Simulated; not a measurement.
# Direct or indirect: RbScS2 (R-3m)

Space group R-3m:H (No. 166). a = 3.830 Å, b = 3.830 Å, c = 22.656 Å, α = 90.00°, β = 90.00°, γ = 120.00°
| atom | site | symmetry | x | y | z |
| --- | --- | --- | --- | --- | --- |
| Rb | 3a | -3m | 0.0000 | 0.0000 | 0.0000 |
| Sc | 3b | -3m | 0.6667 | 0.3333 | 0.8333 |
| S | 6c | 3m | 0.0000 | 0.0000 | 0.7719 |

Method: PBE, independent particles, without spin-orbit coupling, line width 0.15 eV (Gaussian). The band structure gives a fundamental gap of 1.73 eV. The spectrum of vertical transitions near the edge:

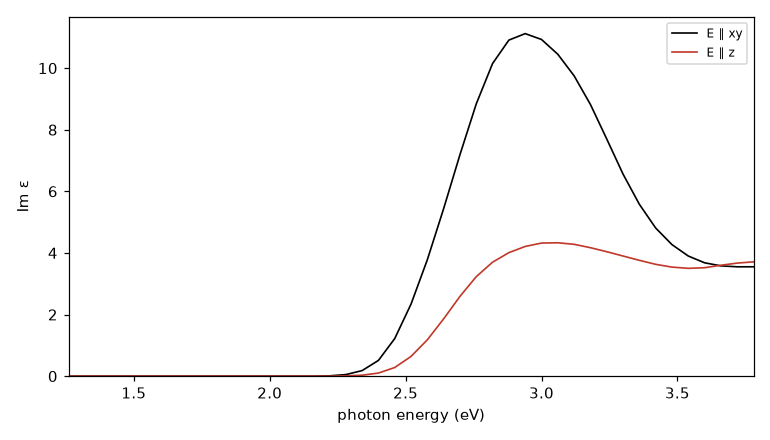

Question: Is the gap direct or indirect, and about where do vertical transitions set in?

Answer: Indirect, by the band path, whose least direct gap is 2.48 eV. The curves fit this: they stay near zero above 1.73 eV and rise only from about 2.5 eV, though a forbidden direct transition would look alike. Lines are broadened by 0.15 eV, which spreads the edge, and phonons, which would give weak absorption from the fundamental gap up, are left out.

What the underlying runs cost (PBE, RbScS2, 4 atoms, k-mesh 7×7×7, cutoff 420 eV), all on 4 threads of Arm Neoverse V2, shared host:

| run | dense mesh | wall time |
| --- | --- | --- |
| SCF and bands | – | 1.9 s |
| SCF and optical response | 10×10×10 | 34 s |
